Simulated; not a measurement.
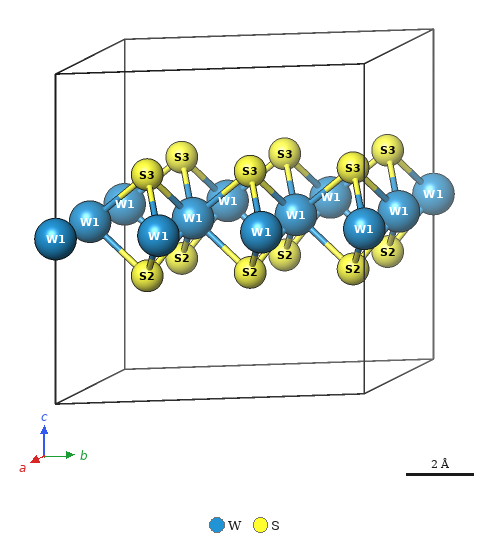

**Figure 1.** The structure as given in the input (ball-and-stick view of the 2 × 3 repeat of the cell, with the vacuum cut short, seen slightly off an axis; atoms are numbered from 1 in the order of the input).

**Phonon calculation, with input and output: WS2 (part 1 of 2)**

WS2 (P-6m2, 3 atoms in the cell), computed with DFT, LDA, PAW with the program's default frozen-core files, scalar-relativistic; harmonic phonons by finite displacements, no spin polarisation.

The structure derives from a Materials Project entry. It belongs to a series of runs on one base structure; here: volume scaled by 1.030, PAW files. Figures and captions count atoms from 1; the log counts them from 0 in places.

### Input
```yaml
crystal:
  lattice:
    - [3.15645566516, 0.0, 0.0]
    - [-1.57822783258, 2.73357079195, 0.0]
    - [0.0, 0.0, 17.12096915238]
  atoms:
    - { symbol: W, position: [0.0, 0.0, 0.0] }
    - { symbol: S, position: [0.333333333333, 0.666666666667, 0.909507262846] }
    - { symbol: S, position: [0.333333333333, 0.666666666667, 0.090492737154] }
kpoints:
  mp_grid: { grid: [6, 6, 2] }
scf:
  occupations: { method: fixed }
hamiltonian:
  xc: lda
  pseudopotentials: { kind: paw }
phonons:
  qmesh: [2, 2, 2]
  qpath:
    path:
      - [0.0, 0.0, 0.0]
      - [0.5, 0.0, 0.0]
      - [0.3333333333, 0.3333333333, 0.0]
      - [0.0, 0.0, 0.0]
      - [0.0, 0.0, 0.5]
      - [0.5, 0.0, 0.5]
      - [0.3333333333, 0.3333333333, 0.5]
      - [0.0, 0.0, 0.5]
      - [0.5, 0.0, 0.5]
    npoints: 6
  temperatures: { t_min: 0, t_max: 1000, t_step: 100 }
```

Launch command:
```bash
dft run input.yaml --threads 2 --pin off --max-ram 6144MiB --backend cpu --events-out ev --progress --plain --runs-dir out
```

### The program's output
```
Engine: dft, aarch64-unknown-linux-gnu
Pseudopotentials: kind: paw
Pseudopotential: W, paw, valence charge 14, recommended cutoff 420 eV (normal), W.paw
Pseudopotential: S, paw, valence charge 6, recommended cutoff 420 eV (normal), S.paw
Functional definition: SPW92
  exchange = slater_x
  correlation = pw_c
Crystal: 6 atoms, lattice volume = 295.453 Å³
Basis set: ecut = 420 eV, 5749 PW (Γ), FFT grids on a1, a1+a2, a3
Bands: 32, of which v1, the nominal top of the filled ones, is band 26 counted from 1 (25 counted from 0)
Symmetry: 8 space group operations
k-points: 16 of 36 (time reversal used)
Non-local potential: W, projectors of the file, l = 0: 3, l = 1: 2, l = 2: 2, l = 3: 1
Non-local potential: S, projectors of the file, l = 0: 2, l = 1: 2, l = 2: 2
PAW form: soft (Blöchl's): semilocal exchange-correlation on the pseudo side does not see the compensation charge
PAW frozen core: W, regenerated for the run's functional, and the local potential with it (the file was generated under x = pbe(κ = 0.804, μ = 0.2195149727645171), c = pbe(β = 0.06672455060314922))
PAW frozen core: S, regenerated for the run's functional, and the local potential with it (the file was generated under x = pbe(κ = 0.804, μ = 0.2195149727645171), c = pbe(β = 0.06672455060314922))
PAW one-centre angular grid: W, 590 points (default); XC on 64 Gauss nodes
PAW one-centre angular grid: S, 110 points (default); XC on 64 Gauss nodes
Initial density: handed on by an earlier stage of this run
Initial wavefunctions: those handed on with the density
Functional: x = slater, c = lda
SCF iter   1: F=—  HF=-23743.140955 eV  |F-HF|=—  |Δ(HF+E_count)|=         —  Δρ=2.01e-8  dr2=6.52e-13  ethr=1.20e-12  ⟨swp⟩=4.4  Hψ=1656  notcnv=0
preconditioner: auto → Resta (q_TF=auto, 2.042 Å⁻¹)  ε∞=3.4  [insulator: Δε(μ)=1.840 eV  Ē_g=8.405 eV  n_scr=34 (ndim 8)  ℏωp=13.0 eV  f_vac=0.613  ε∞_Penn≈3.4  vacuum switching on, ρ_ref=5.1e-3 e/Å³]
SCF iter   2: F=-23743.140955 eV  HF=-23743.140955 eV  |F-HF|=1.09e-11  |Δ(HF+E_count)|=    0.00e0  Δρ=1.02e-8  dr2=1.77e-13  ethr=1.00e-12  ⟨swp⟩=4.2  Hψ=1540  notcnv=0
SCF 1 converged in 2 iterations: F = -23743.140955 eV  dr2 = 1.77e-13
  greatest PAW one-centre occupation: 1.000 electrons in one spin orbital (limit 2), on the W atom at site 3 (counted from 0), in its partial waves of l = 0
Symmetry: 1 space group operations
k-points: 20 of 36 (time reversal used)
iter 1 solved again at ethr=5.57e-8 eV; its pass at ethr=3.10e-3 eV (dr2=2.90e-5 eV) is discarded
SCF iter   1: F=—  HF=-23743.140900 eV  |F-HF|=—  |Δ(HF+E_count)|=         —  Δρ=8.27e-5  dr2=1.79e-5  ethr=5.57e-8  ⟨swp⟩=3.0  Hψ=3031  notcnv=0  defer=80
preconditioner: auto → Resta (q_TF=auto, 2.042 Å⁻¹)  ε∞=3.4  [insulator: Δε(μ)=1.840 eV  Ē_g=8.409 eV  n_scr=34 (ndim 8)  ℏωp=13.0 eV  f_vac=0.613  ε∞_Penn≈3.4  vacuum switching on, ρ_ref=5.1e-3 e/Å³]
SCF iter   2: F=—  HF=-23743.140896 eV  |F-HF|=—  |Δ(HF+E_count)|=   3.94e-6  Δρ=3.92e-5  dr2=3.75e-6  ethr=3.44e-8  ⟨swp⟩=2.0  Hψ=833  notcnv=0  defer=76
SCF iter   3: F=—  HF=-23743.140870 eV  |F-HF|=—  |Δ(HF+E_count)|=   2.65e-5  Δρ=1.83e-5  dr2=1.70e-6  ethr=7.20e-9  ⟨swp⟩=2.0  Hψ=895  notcnv=0  defer=34
SCF iter   4: F=—  HF=-23743.140870 eV  |F-HF|=—  |Δ(HF+E_count)|=   2.19e-7  Δρ=4.80e-6  dr2=7.51e-8  ethr=3.28e-9  ⟨swp⟩=2.1  Hψ=871  notcnv=0  defer=34
SCF iter   5: F=—  HF=-23743.140870 eV  |F-HF|=—  |Δ(HF+E_count)|=   5.50e-9  Δρ=2.24e-6  dr2=3.63e-8  ethr=1.44e-10  ⟨swp⟩=3.2  Hψ=1158  notcnv=0  defer=34
SCF iter   6: F=—  HF=-23743.140870 eV  |F-HF|=—  |Δ(HF+E_count)|=   4.26e-9  Δρ=7.55e-7  dr2=2.83e-9  ethr=6.97e-11  ⟨swp⟩=2.0  Hψ=812  notcnv=0  defer=34
SCF iter   7: F=—  HF=-23743.140870 eV  |F-HF|=—  |Δ(HF+E_count)|=  1.46e-11  Δρ=2.71e-7  dr2=2.13e-10  ethr=5.45e-12  ⟨swp⟩=2.2  Hψ=854  notcnv=0  defer=34
SCF iter   8: F=—  HF=-23743.140870 eV  |F-HF|=—  |Δ(HF+E_count)|=  8.00e-11  Δρ=5.86e-8  dr2=2.58e-11  ethr=1.00e-12  ⟨swp⟩=1.9  Hψ=803  notcnv=0  defer=34
SCF iter   9: F=-23743.140870 eV  HF=-23743.140870 eV  |F-HF|=1.46e-11  |Δ(HF+E_count)|=  7.28e-12  Δρ=2.19e-8  dr2=3.45e-12  ethr=1.00e-12  ⟨swp⟩=7.9  Hψ=3672  notcnv=0
SCF 2 converged in 9 iterations: F = -23743.140870 eV  dr2 = 3.45e-12
  greatest PAW one-centre occupation: 1.000 electrons in one spin orbital (limit 2), on the W atom at site 0 (counted from 0), in its partial waves of l = 0
iter 1 solved again at ethr=2.66e-12 eV; its pass at ethr=3.10e-3 eV (dr2=1.38e-9 eV) is discarded
SCF iter   1: F=—  HF=-23743.140870 eV  |F-HF|=—  |Δ(HF+E_count)|=         —  Δρ=7.43e-7  dr2=6.83e-10  ethr=2.66e-12  ⟨swp⟩=4.5  Hψ=3369  notcnv=0  defer=34
SCF iter   2: F=—  HF=-23743.140870 eV  |F-HF|=—  |Δ(HF+E_count)|=  1.16e-10  Δρ=3.74e-7  dr2=1.53e-10  ethr=1.31e-12  ⟨swp⟩=2.8  Hψ=935  notcnv=0  defer=34
SCF iter   3: F=—  HF=-23743.140870 eV  |F-HF|=—  |Δ(HF+E_count)|=  7.28e-12  Δρ=1.53e-7  dr2=1.26e-10  ethr=1.00e-12  ⟨swp⟩=2.3  Hψ=789  notcnv=0  defer=34
SCF iter   4: F=-23743.140870 eV  HF=-23743.140870 eV  |F-HF|=3.64e-12  |Δ(HF+E_count)|=  1.82e-11  Δρ=3.61e-8  dr2=5.04e-12  ethr=1.00e-12  ⟨swp⟩=7.0  Hψ=3903  notcnv=0
SCF 3 converged in 4 iterations: F = -23743.140870 eV  dr2 = 5.04e-12
Symmetry: 2 space group operations
iter 1 solved again at ethr=1.90e-8 eV; its pass at ethr=3.10e-3 eV (dr2=9.86e-6 eV) is discarded
SCF iter   1: F=—  HF=-23743.140945 eV  |F-HF|=—  |Δ(HF+E_count)|=         —  Δρ=6.30e-5  dr2=1.39e-5  ethr=1.90e-8  ⟨swp⟩=3.9  Hψ=2320  notcnv=0  defer=34
SCF iter   2: F=—  HF=-23743.140938 eV  |F-HF|=—  |Δ(HF+E_count)|=   6.71e-6  Δρ=3.73e-5  dr2=6.66e-6  ethr=1.90e-8  ⟨swp⟩=2.0  Hψ=708  notcnv=0  defer=26
SCF iter   3: F=—  HF=-23743.140939 eV  |F-HF|=—  |Δ(HF+E_count)|=   1.12e-6  Δρ=2.12e-5  dr2=1.67e-6  ethr=1.28e-8  ⟨swp⟩=2.0  Hψ=674  notcnv=0  defer=26
SCF iter   4: F=—  HF=-23743.140915 eV  |F-HF|=—  |Δ(HF+E_count)|=   2.43e-5  Δρ=9.45e-6  dr2=2.70e-7  ethr=3.21e-9  ⟨swp⟩=2.0  Hψ=649  notcnv=0  defer=26
SCF iter   5: F=—  HF=-23743.140915 eV  |F-HF|=—  |Δ(HF+E_count)|=   4.94e-8  Δρ=2.41e-6  dr2=2.03e-8  ethr=5.18e-10  ⟨swp⟩=2.2  Hψ=705  notcnv=0  defer=26
SCF iter   6: F=—  HF=-23743.140915 eV  |F-HF|=—  |Δ(HF+E_count)|=   1.44e-9  Δρ=2.81e-7  dr2=1.98e-10  ethr=3.89e-11  ⟨swp⟩=2.4  Hψ=828  notcnv=0  defer=26
SCF iter   7: F=—  HF=-23743.140915 eV  |F-HF|=—  |Δ(HF+E_count)|=  1.82e-11  Δρ=9.34e-8  dr2=6.22e-11  ethr=1.00e-12  ⟨swp⟩=2.3  Hψ=901  notcnv=0  defer=26
SCF iter   8: F=—  HF=-23743.140915 eV  |F-HF|=—  |Δ(HF+E_count)|=  3.64e-12  Δρ=3.80e-8  dr2=9.16e-12  ethr=1.00e-12  ⟨swp⟩=1.0  Hψ=486  notcnv=0  defer=26
SCF iter   9: F=-23743.140915 eV  HF=-23743.140915 eV  |F-HF|=7.28e-12  |Δ(HF+E_count)|=    0.00e0  Δρ=1.77e-8  dr2=1.63e-12  ethr=1.00e-12  ⟨swp⟩=7.1  Hψ=2674  notcnv=0
SCF 4 converged in 9 iterations: F = -23743.140915 eV  dr2 = 1.63e-12
iter 1 solved again at ethr=1.00e-12 eV; its pass at ethr=3.10e-3 eV (dr2=3.82e-10 eV) is discarded
SCF iter   1: F=—  HF=-23743.140915 eV  |F-HF|=—  |Δ(HF+E_count)|=         —  Δρ=4.40e-7  dr2=3.11e-10  ethr=1.00e-12  ⟨swp⟩=4.7  Hψ=2691  notcnv=0  defer=26
preconditioner: auto → Resta (q_TF=auto, 2.042 Å⁻¹)  ε∞=3.4  [insulator: Δε(μ)=1.840 eV  Ē_g=8.405 eV  n_scr=34 (ndim 8)  ℏωp=13.0 eV  f_vac=0.612  ε∞_Penn≈3.4  vacuum switching on, ρ_ref=5.1e-3 e/Å³]
SCF iter   2: F=—  HF=-23743.140915 eV  |F-HF|=—  |Δ(HF+E_count)|=  4.00e-11  Δρ=2.35e-7  dr2=1.16e-10  ethr=1.00e-12  ⟨swp⟩=2.4  Hψ=697  notcnv=0  defer=26
SCF iter   3: F=—  HF=-23743.140915 eV  |F-HF|=—  |Δ(HF+E_count)|=  3.64e-12  Δρ=1.30e-7  dr2=6.07e-11  ethr=1.00e-12  ⟨swp⟩=1.8  Hψ=511  notcnv=0  defer=26
SCF iter   4: F=-23743.140915 eV  HF=-23743.140915 eV  |F-HF|=0.00e0  |Δ(HF+E_count)|=  3.64e-12  Δρ=2.41e-8  dr2=4.16e-12  ethr=1.00e-12  ⟨swp⟩=6.9  Hψ=2967  notcnv=0
SCF 5 converged in 4 iterations: F = -23743.140915 eV  dr2 = 4.16e-12
iter 1 solved again at ethr=1.57e-8 eV; its pass at ethr=3.10e-3 eV (dr2=8.14e-6 eV) is discarded
SCF iter   1: F=—  HF=-23743.140941 eV  |F-HF|=—  |Δ(HF+E_count)|=         —  Δρ=6.08e-5  dr2=9.97e-6  ethr=1.57e-8  ⟨swp⟩=4.2  Hψ=2916  notcnv=0  defer=43
preconditioner: auto → Resta (q_TF=auto, 2.042 Å⁻¹)  ε∞=3.4  [insulator: Δε(μ)=1.842 eV  Ē_g=8.407 eV  n_scr=34 (ndim 8)  ℏωp=13.0 eV  f_vac=0.612  ε∞_Penn≈3.4  vacuum switching on, ρ_ref=5.1e-3 e/Å³]
SCF iter   2: F=—  HF=-23743.140938 eV  |F-HF|=—  |Δ(HF+E_count)|=   2.90e-6  Δρ=3.08e-5  dr2=2.59e-6  ethr=1.57e-8  ⟨swp⟩=2.0  Hψ=847  notcnv=0  defer=34
SCF iter   3: F=—  HF=-23743.140911 eV  |F-HF|=—  |Δ(HF+E_count)|=   2.71e-5  Δρ=1.67e-5  dr2=1.31e-6  ethr=4.97e-9  ⟨swp⟩=2.0  Hψ=902  notcnv=0  defer=34
SCF iter   4: F=—  HF=-23743.140911 eV  |F-HF|=—  |Δ(HF+E_count)|=   1.85e-7  Δρ=5.15e-6  dr2=1.58e-7  ethr=2.52e-9  ⟨swp⟩=2.0  Hψ=857  notcnv=0  defer=34
SCF iter   5: F=—  HF=-23743.140911 eV  |F-HF|=—  |Δ(HF+E_count)|=   2.14e-8  Δρ=2.00e-6  dr2=1.40e-8  ethr=3.04e-10  ⟨swp⟩=2.4  Hψ=959  notcnv=0  defer=34
SCF iter   6: F=—  HF=-23743.140911 eV  |F-HF|=—  |Δ(HF+E_count)|=   1.68e-9  Δρ=5.61e-7  dr2=1.22e-9  ethr=2.69e-11  ⟨swp⟩=2.0  Hψ=905  notcnv=0  defer=34
SCF iter   7: F=—  HF=-23743.140911 eV  |F-HF|=—  |Δ(HF+E_count)|=  4.73e-11  Δρ=1.92e-7  dr2=4.53e-10  ethr=2.35e-12  ⟨swp⟩=2.2  Hψ=1001  notcnv=0  defer=34
SCF iter   8: F=—  HF=-23743.140911 eV  |F-HF|=—  |Δ(HF+E_count)|=  7.28e-12  Δρ=1.06e-7  dr2=1.41e-10  ethr=1.00e-12  ⟨swp⟩=2.0  Hψ=830  notcnv=0  defer=34
SCF iter   9: F=—  HF=-23743.140911 eV  |F-HF|=—  |Δ(HF+E_count)|=  3.64e-12  Δρ=3.63e-8  dr2=1.34e-11  ethr=1.00e-12  ⟨swp⟩=1.1  Hψ=607  notcnv=0  defer=34
SCF iter  10: F=-23743.140911 eV  HF=-23743.140911 eV  |F-HF|=1.46e-11  |Δ(HF+E_count)|=  2.55e-11  Δρ=1.14e-8  dr2=1.51e-12  ethr=1.00e-12  ⟨swp⟩=7.7  Hψ=3325  notcnv=0
SCF 6 converged in 10 iterations: F = -23743.140911 eV  dr2 = 1.51e-12
iter 1 solved again at ethr=1.00e-12 eV; its pass at ethr=3.10e-3 eV (dr2=4.02e-10 eV) is discarded
SCF iter   1: F=—  HF=-23743.140910 eV  |F-HF|=—  |Δ(HF+E_count)|=         —  Δρ=4.39e-7  dr2=2.85e-10  ethr=1.00e-12  ⟨swp⟩=4.8  Hψ=3415  notcnv=0  defer=34
preconditioner: auto → Resta (q_TF=auto, 2.042 Å⁻¹)  ε∞=3.4  [insulator: Δε(μ)=1.839 eV  Ē_g=8.407 eV  n_scr=34 (ndim 8)  ℏωp=13.0 eV  f_vac=0.613  ε∞_Penn≈3.4  vacuum switching on, ρ_ref=5.1e-3 e/Å³]
SCF iter   2: F=—  HF=-23743.140910 eV  |F-HF|=—  |Δ(HF+E_count)|=  3.64e-11  Δρ=2.27e-7  dr2=8.27e-11  ethr=1.00e-12  ⟨swp⟩=2.2  Hψ=770  notcnv=0  defer=34
SCF iter   3: F=—  HF=-23743.140910 eV  |F-HF|=—  |Δ(HF+E_count)|=  1.82e-11  Δρ=1.07e-7  dr2=3.63e-11  ethr=1.00e-12  ⟨swp⟩=1.4  Hψ=614  notcnv=0  defer=34
SCF iter   4: F=-23743.140910 eV  HF=-23743.140910 eV  |F-HF|=3.64e-12  |Δ(HF+E_count)|=  1.09e-11  Δρ=2.51e-8  dr2=5.12e-12  ethr=1.00e-12  ⟨swp⟩=6.9  Hψ=3679  notcnv=0
SCF 7 converged in 4 iterations: F = -23743.140910 eV  dr2 = 5.12e-12
Basis set: ecut = 420 eV, 5741 PW (Γ), FFT grids on a1, a1+a2, a1+2a2+a3
k-points: 13 of 36 (time reversal used)
SCF iter   1: F=—  HF=-23743.140986 eV  |F-HF|=—  |Δ(HF+E_count)|=         —  Δρ=4.86e-8  dr2=8.15e-11  ethr=1.20e-12  ⟨swp⟩=5.5  Hψ=1592  notcnv=0
SCF iter   2: F=-23743.140986 eV  HF=-23743.140986 eV  |F-HF|=3.27e-11  |Δ(HF+E_count)|=  8.73e-11  Δρ=3.67e-8  dr2=2.88e-11  ethr=1.00e-12  ⟨swp⟩=4.3  Hψ=1750  notcnv=0
SCF 8 converged in 2 iterations: F = -23743.140986 eV  dr2 = 2.88e-11
iter 1 solved again at ethr=5.48e-8 eV; its pass at ethr=3.10e-3 eV (dr2=2.85e-5 eV) is discarded
SCF iter   1: F=—  HF=-23743.140925 eV  |F-HF|=—  |Δ(HF+E_count)|=         —  Δρ=8.27e-5  dr2=1.79e-5  ethr=5.48e-8  ⟨swp⟩=3.0  Hψ=3028  notcnv=0  defer=80
preconditioner: auto → Resta (q_TF=auto, 2.042 Å⁻¹)  ε∞=3.4  [insulator: Δε(μ)=1.840 eV  Ē_g=8.409 eV  n_scr=34 (ndim 8)  ℏωp=13.0 eV  f_vac=0.612  ε∞_Penn≈3.4  vacuum switching on, ρ_ref=5.1e-3 e/Å³]
SCF iter   2: F=—  HF=-23743.140924 eV  |F-HF|=—  |Δ(HF+E_count)|=   1.16e-6  Δρ=3.92e-5  dr2=3.75e-6  ethr=3.45e-8  ⟨swp⟩=2.0  Hψ=833  notcnv=0  defer=75
SCF iter   3: F=—  HF=-23743.140901 eV  |F-HF|=—  |Δ(HF+E_count)|=   2.33e-5  Δρ=1.83e-5  dr2=1.70e-6  ethr=7.21e-9  ⟨swp⟩=2.0  Hψ=896  notcnv=0  defer=34
SCF iter   4: F=—  HF=-23743.140901 eV  |F-HF|=—  |Δ(HF+E_count)|=   2.18e-7  Δρ=4.82e-6  dr2=7.70e-8  ethr=3.27e-9  ⟨swp⟩=2.1  Hψ=866  notcnv=0  defer=34
SCF iter   5: F=—  HF=-23743.140901 eV  |F-HF|=—  |Δ(HF+E_count)|=   5.85e-9  Δρ=2.26e-6  dr2=3.73e-8  ethr=1.48e-10  ⟨swp⟩=3.2  Hψ=1163  notcnv=0  defer=34
SCF iter   6: F=—  HF=-23743.140901 eV  |F-HF|=—  |Δ(HF+E_count)|=   4.45e-9  Δρ=7.40e-7  dr2=2.78e-9  ethr=7.17e-11  ⟨swp⟩=2.0  Hψ=816  notcnv=0  defer=34
SCF iter   7: F=—  HF=-23743.140901 eV  |F-HF|=—  |Δ(HF+E_count)|=  7.28e-12  Δρ=2.69e-7  dr2=2.12e-10  ethr=5.35e-12  ⟨swp⟩=2.2  Hψ=851  notcnv=0  defer=34
SCF iter   8: F=—  HF=-23743.140901 eV  |F-HF|=—  |Δ(HF+E_count)|=  9.09e-11  Δρ=6.11e-8  dr2=3.12e-11  ethr=1.00e-12  ⟨swp⟩=2.0  Hψ=816  notcnv=0  defer=34
SCF iter   9: F=-23743.140901 eV  HF=-23743.140901 eV  |F-HF|=7.28e-12  |Δ(HF+E_count)|=  3.64e-12  Δρ=2.31e-8  dr2=4.02e-12  ethr=1.00e-12  ⟨swp⟩=8.0  Hψ=3685  notcnv=0
SCF 9 converged in 9 iterations: F = -23743.140901 eV  dr2 = 4.02e-12
iter 1 solved again at ethr=2.93e-12 eV; its pass at ethr=3.10e-3 eV (dr2=1.52e-9 eV) is discarded
SCF iter   1: F=—  HF=-23743.140901 eV  |F-HF|=—  |Δ(HF+E_count)|=         —  Δρ=7.43e-7  dr2=8.16e-10  ethr=2.93e-12  ⟨swp⟩=4.8  Hψ=3401  notcnv=0  defer=34
SCF iter   2: F=—  HF=-23743.140901 eV  |F-HF|=—  |Δ(HF+E_count)|=  1.42e-10  Δρ=3.77e-7  dr2=2.02e-10  ethr=1.57e-12  ⟨swp⟩=2.6  Hψ=887  notcnv=0  defer=34
SCF iter   3: F=—  HF=-23743.140901 eV  |F-HF|=—  |Δ(HF+E_count)|=  1.06e-10  Δρ=1.60e-7  dr2=2.54e-10  ethr=1.00e-12  ⟨swp⟩=2.4  Hψ=943  notcnv=0  defer=34
SCF iter   4: F=—  HF=-23743.140901 eV  |F-HF|=—  |Δ(HF+E_count)|=  7.28e-12  Δρ=3.71e-8  dr2=1.01e-11  ethr=1.00e-12  ⟨swp⟩=2.1  Hψ=744  notcnv=0  defer=34
SCF iter   5: F=—  HF=-23743.140901 eV  |F-HF|=—  |Δ(HF+E_count)|=    0.00e0  Δρ=2.86e-8  dr2=1.02e-11  ethr=1.00e-12  ⟨swp⟩=7.7  Hψ=3349  notcnv=0
SCF iter   6: F=-23743.140901 eV  HF=-23743.140901 eV  |F-HF|=1.46e-11  |Δ(HF+E_count)|=  2.18e-11  Δρ=1.30e-8  dr2=1.08e-12  ethr=1.00e-12  ⟨swp⟩=6.0  Hψ=3294  notcnv=0
SCF 10 converged in 6 iterations: F = -23743.140901 eV  dr2 = 1.08e-12
iter 1 solved again at ethr=1.94e-8 eV; its pass at ethr=3.10e-3 eV (dr2=1.01e-5 eV) is discarded
SCF iter   1: F=—  HF=-23743.140975 eV  |F-HF|=—  |Δ(HF+E_count)|=         —  Δρ=6.31e-5  dr2=1.40e-5  ethr=1.94e-8  ⟨swp⟩=3.9  Hψ=1899  notcnv=0  defer=28
SCF iter   2: F=—  HF=-23743.140970 eV  |F-HF|=—  |Δ(HF+E_count)|=   4.23e-6  Δρ=3.73e-5  dr2=6.67e-6  ethr=1.94e-8  ⟨swp⟩=2.0  Hψ=576  notcnv=0  defer=20
SCF iter   3: F=—  HF=-23743.140973 eV  |F-HF|=—  |Δ(HF+E_count)|=   2.11e-6  Δρ=2.11e-5  dr2=1.65e-6  ethr=1.28e-8  ⟨swp⟩=2.0  Hψ=550  notcnv=0  defer=20
SCF iter   4: F=—  HF=-23743.140946 eV  |F-HF|=—  |Δ(HF+E_count)|=   2.63e-5  Δρ=9.44e-6  dr2=2.67e-7  ethr=3.17e-9  ⟨swp⟩=2.0  Hψ=511  notcnv=0  defer=20
SCF iter   5: F=—  HF=-23743.140946 eV  |F-HF|=—  |Δ(HF+E_count)|=   4.97e-8  Δρ=2.43e-6  dr2=2.07e-8  ethr=5.14e-10  ⟨swp⟩=2.2  Hψ=573  notcnv=0  defer=20
SCF iter   6: F=—  HF=-23743.140946 eV  |F-HF|=—  |Δ(HF+E_count)|=   2.00e-9  Δρ=2.73e-7  dr2=1.75e-10  ethr=3.99e-11  ⟨swp⟩=2.6  Hψ=724  notcnv=0  defer=20
SCF iter   7: F=—  HF=-23743.140946 eV  |F-HF|=—  |Δ(HF+E_count)|=  3.64e-11  Δρ=8.09e-8  dr2=5.84e-11  ethr=1.00e-12  ⟨swp⟩=2.5  Hψ=765  notcnv=0  defer=20
SCF iter   8: F=—  HF=-23743.140946 eV  |F-HF|=—  |Δ(HF+E_count)|=  1.09e-11  Δρ=3.51e-8  dr2=1.08e-11  ethr=1.00e-12  ⟨swp⟩=1.0  Hψ=396  notcnv=0  defer=20
SCF iter   9: F=-23743.140946 eV  HF=-23743.140946 eV  |F-HF|=3.64e-12  |Δ(HF+E_count)|=  1.09e-11  Δρ=1.43e-8  dr2=1.05e-12  ethr=1.00e-12  ⟨swp⟩=7.2  Hψ=2152  notcnv=0
SCF 11 converged in 9 iterations: F = -23743.140946 eV  dr2 = 1.05e-12
iter 1 solved again at ethr=1.00e-12 eV; its pass at ethr=3.10e-3 eV (dr2=5.12e-10 eV) is discarded
```

Cost: the LDA phonon run behind this took 98 s of wall time on 2 threads of Arm Neoverse V1, with a peak memory of 0.54 GiB. The host was shared, so the time is rough. The program was a development build.
